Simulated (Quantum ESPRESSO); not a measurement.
# How biaxial strain moves the moments of MnPd, part 2 of 2

How does biaxial strain change the magnetic state of MnPd?

Quantum ESPRESSO 7.5; LDA; plane waves with GBRV 1.5 LDA potentials, no spin-orbit coupling.

So far, absolute magnetization (μB): step 2 (biaxial 0.94, ferro +) 3.95; step 5 (cell volume +27.2 %, value 1.06 factor) 4.51.

### 6. A faulty input

One input was spoiled on purpose, to see how the program answers.

pw.in

```
&CONTROL
  calculation = 'scf'
  prefix = 'pwscf'
  outdir = './tmp'
  pseudo_dir = './pseudo'
  disk_io = 'nowf'
  tprnfor = .true.
  tstress = .true.
/
&SYSTEM
  ibrav = 0
  nat = 2
  ntyp = 2
  ecutwfc = 40
  ecutrho = 280
  nbnd = 22
  occupations = 'smearing'
  smearing = 'fd'
  degauss = 0.00367493
  nspin = 2
  starting_magnetization(1) = 0.2333
  starting_magnetization(2) = 0
  tot_charge = 4
/
&ELECTRONS
  conv_thr = 4d-09
  electron_maxstep = 60
  mixing_beta = 0.3
/
ATOMIC_SPECIES
Mn     54.9380 mn_lda_v1.5.uspp.F.UPF
Pd    106.4200 pd_lda_v1.4.uspp.F.UPF
CELL_PARAMETERS angstrom
   2.8770000000    0.0000000000    0.0000000000
   0.0000000000    2.8770000000    0.0000000000
   0.0000000000    0.0000000000    3.5850000000
ATOMIC_POSITIONS crystal
Mn      0.0000000000    0.0000000000    0.0000000000
Pd      0.5000000000    0.5000000000    0.5000000000
K_POINTS automatic
10 10 10 0 0 0
```

Started as:

```console
OMP_NUM_THREADS=1 mpirun -n 2 pw.x -nk 2 -in pw.in > pw.out
```

The program printed:

```text
[banner, memory and clock lines left out]
Program PWSCF v.7.5 starts

     Message from routine setup:
     using ibrav=0 with symmetry is DISCOURAGED, use correct ibrav instead

     bravais-lattice index     =            0
     lattice parameter (alat)  =       5.4367  a.u.
     unit-cell volume          =     200.2468 (a.u.)^3
     number of atoms/cell      =            2
     number of atomic types    =            2
     number of electrons       =        27.00
     number of Kohn-Sham states=           22
     kinetic-energy cutoff     =      40.0000  Ry
     charge density cutoff     =     280.0000  Ry
     scf convergence threshold =      4.0E-09
     mixing beta               =       0.3000
     number of iterations used =            8  plain     mixing
     Exchange-correlation=  SLA  PZ   NOGX NOGC
                           (   1   1   0   0   0   0   0)

     [... lines left out ...]
     PseudoPot. # 1 for Mn read from file:
     mn_lda_v1.5.uspp.F.UPF
     Pseudo is Ultrasoft + core correction, Zval = 15.0

     PseudoPot. # 2 for Pd read from file:
     pd_lda_v1.4.uspp.F.UPF
     Pseudo is Ultrasoft + core correction, Zval = 16.0

     atomic species   valence    mass     pseudopotential
     Mn               15.00    54.93800     Mn( 1.00)
     Pd               16.00   106.42000     Pd( 1.00)

     Starting magnetic structure
     atomic species   magnetization
     Mn              0.233
     Pd              0.000

     16 Sym. Ops., with inversion, found

   Cartesian axes

     site n.     atom                  positions (alat units)
         1        Mn     tau(   1) = (   0.0000000   0.0000000   0.0000000  )
         2        Pd     tau(   2) = (   0.5000000   0.5000000   0.6230448  )

     number of k points=   126  Fermi-Dirac smearing, width (Ry)=  0.0037

     Number of k-points >= 100: set verbosity='high' to print them.

     Dense  grid:    15821 G-vectors     FFT dimensions: (  30,  30,  40)

     Smooth grid:     6855 G-vectors     FFT dimensions: (  24,  24,  27)

     Check: negative core charge=   -0.000035
     Generating pointlists ...
     new r_m :   0.3888 (alat units)  2.1136 (a.u.) for type    1
     new r_m :   0.3888 (alat units)  2.1136 (a.u.) for type    2

     Initial potential from superposition of free atoms

     starting charge      29.9999, renormalised to      27.0000

     negative rho (up, down):  3.398E-02 3.404E-02
     Starting wfcs are   25 randomized atomic wfcs

     Self-consistent Calculation

     iteration #  1     ecut=    40.00 Ry     beta= 0.30
     Davidson diagonalization with overlap
     ethr =  1.00E-02,  avg # of iterations =  3.0

     negative rho (up, down):  3.435E-02 3.426E-02

     total energy              =    -400.30237970 Ry
     estimated scf accuracy    <      34.61018869 Ry

     total magnetization       =     0.46 Bohr mag/cell
     absolute magnetization    =     0.55 Bohr mag/cell

     [... further iterations left out ...]

     iteration # 44     ecut=    40.00 Ry     beta= 0.30
     Davidson diagonalization with overlap
     ethr =  1.76E-11,  avg # of iterations =  2.0

     negative rho (up, down):  3.850E-02 3.850E-02

     Magnetic moment per site  (integrated on atomic sphere of radius R)
     atom   1 (R=0.389)  charge= 12.2796  magn= -0.0001
     atom   2 (R=0.389)  charge= 13.0045  magn=  0.0002

     End of self-consistent calculation

     Number of k-points >= 100: set verbosity='high' to print the bands.

     the Fermi energy is    13.3202 ev

!    total energy              =    -414.20732573 Ry
     estimated scf accuracy    <          1.9E-09 Ry
     smearing contrib. (-TS)   =      -0.00408649 Ry
     internal energy E=F+TS    =    -414.20323923 Ry

     The total energy is F=E-TS. E is the sum of the following terms:
     one-electron contribution =    -149.70176103 Ry
     hartree contribution      =      87.00426471 Ry
     xc contribution           =     -52.49335780 Ry
     ewald contribution        =    -299.01238511 Ry

     total magnetization       =     0.00 Bohr mag/cell
     absolute magnetization    =     0.00 Bohr mag/cell

     convergence has been achieved in  44 iterations

     negative rho (up, down):  3.850E-02 3.850E-02

     Forces acting on atoms (cartesian axes, Ry/au):

     atom    1 type  1   force =     0.00000000    0.00000000    0.00000000
     atom    2 type  2   force =     0.00000000    0.00000000    0.00000000

     Total force =     0.000000     Total SCF correction =     0.000000

     Computing stress (Cartesian axis) and pressure

     negative rho (up, down):  3.850E-02 3.850E-02
          total   stress  (Ry/bohr**3)                   (kbar)     P=    -4822.72
  -0.03284547   0.00000000   0.00000000        -4831.74        0.00        0.00
   0.00000000  -0.03284547   0.00000000            0.00    -4831.74        0.00
   0.00000000   0.00000000  -0.03266155            0.00        0.00    -4804.68
```

It took 2.2 min on 2 MPI ranks of Arm Neoverse V1, shared host; peak memory 0.23 GiB.

Convergence was reached, yet the input spoils the result.

The fault in the input: a charge that the cell can't hold.

The two runs compared:

```
                   quantity  this run  same start on sound input  difference
        largest moment (μB)  2.167e-4                     3.8010       -3.80
         magnetization (μB)         0                      4.311       -4.31
absolute magnetization (μB)         0                      4.358       -4.36
```

The two runs differ clearly in the largest moment: 2.2e-4 μB against 3.80 μB.

### 7. Trends

The runs not shown differ from these in the moved quantity alone.

States, by row:

```csv
biaxial,ferro +,"antiferro q=(0,1/2,0) +-",no spin polarisation
0.94,ferromagnetic,antiferromagnetic,non-magnetic
0.96,ferromagnetic,antiferromagnetic,non-magnetic
0.98,ferromagnetic,antiferromagnetic,non-magnetic
1,ferromagnetic,antiferromagnetic,non-magnetic
1.02,ferromagnetic,antiferromagnetic,non-magnetic
1.04,ferromagnetic,antiferromagnetic,non-magnetic
1.06,ferromagnetic,antiferromagnetic,non-magnetic
```

Largest site moment against biaxial:

| biaxial (factor) | ferro + (μB) | antiferro q=(0,1/2,0) +- (μB) |
| --- | --- | --- |
| 0.9400 | 3.42 | 3.33 |
| 0.9600 | 3.62 | 3.49 |
| 0.9800 | 3.73 | 3.62 |
| 1.0000 | 3.80 | 3.73 |
| 1.0200 | 3.87 | 3.82 |
| 1.0400 | 3.94 | 3.90 |
| 1.0600 | 4.00 | 3.97 |

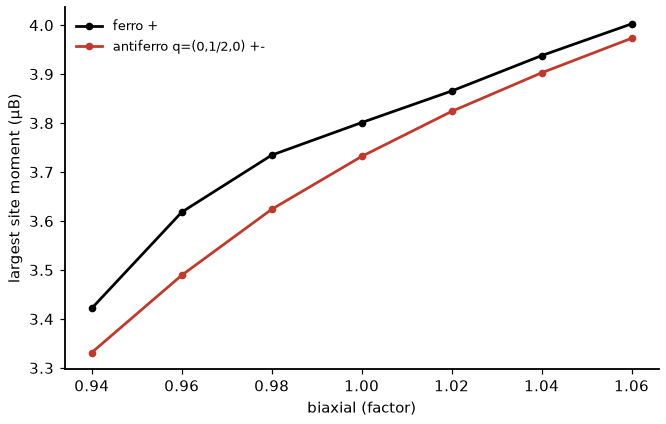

Largest site moment, plotted against biaxial.

Energy less that of the parallel start against biaxial; values in meV a seeded atom:

```csv
biaxial (factor),"antiferro q=(0,1/2,0) +-",no spin polarisation
0.9400,-239,399
0.9600,-197,615
0.9800,-158,828
1.0000,-127,1029
1.0200,-104,1215
1.0400,-85.5,1390
1.0600,-69.1,1554
```

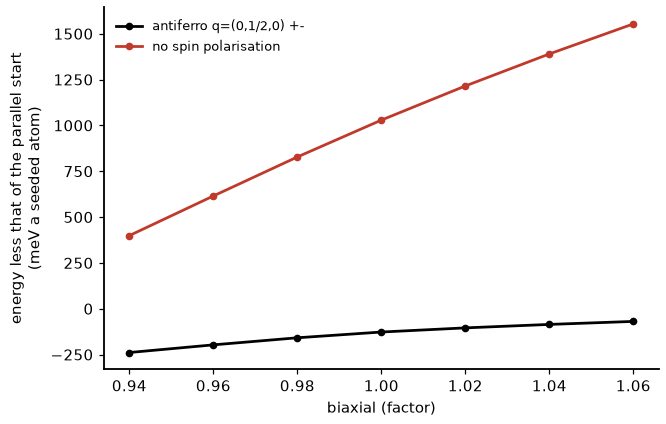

Energy less that of the parallel start against biaxial.

The energy over the lowest by biaxial; values in meV an atom:

```csv
biaxial (factor),ferro +,"antiferro q=(0,1/2,0) +-",no spin polarisation
0.9400,123,3.58,322
0.9600,98.5,0,406
0.9800,98.6,19.5,513
1.0000,122,59.0,637
1.0200,167,115,775
1.0400,228,186,923
1.0600,302,268,1079
```

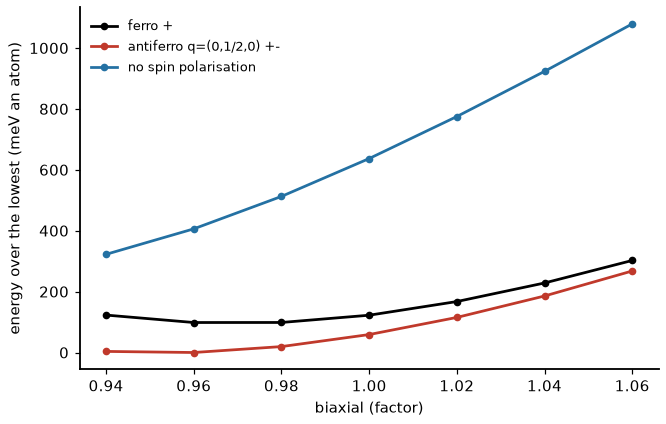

Energy over the lowest, plotted against biaxial.

### 8. Summary of results

```yaml
moment_parallel_start: 3.42 to 4.00 μB
states_met_from_these_starts: antiferromagnetic and ferromagnetic
```

The moment of the parallel start goes from 3.42 μB at 0.94 to 4.00 μB at 1.06. The net moment of the cell goes from 3.91 to 4.46 μB. The radius of the spheres follows the nearest distance, so part of the change of the site moments is the spheres'. The largest moment of the start antiferro q=(0,1/2,0) +- lies between 3.33 and 3.97 μB. The start antiferro q=(0,1/2,0) +- lies under the parallel one at every finished point, by 69.1 to 239 meV a seeded atom.

[Logs and program files are shortened in this print: banners, set-up blocks, solver, clock and traceback lines can be left out without a mark of their own.]

[Logs are printed without paths, hosts, clocks, repeated set-up lines and the standing remarks that a program may print on its own settings, such as how far it seeks lower states.]

[Hosts, paths, dates, database ids (printed as entryN), source tags and the programs' standing remarks are cut or masked in the printed files.]

[Where a cell is said to come from a database of computed structures, the database is the Materials Project.]
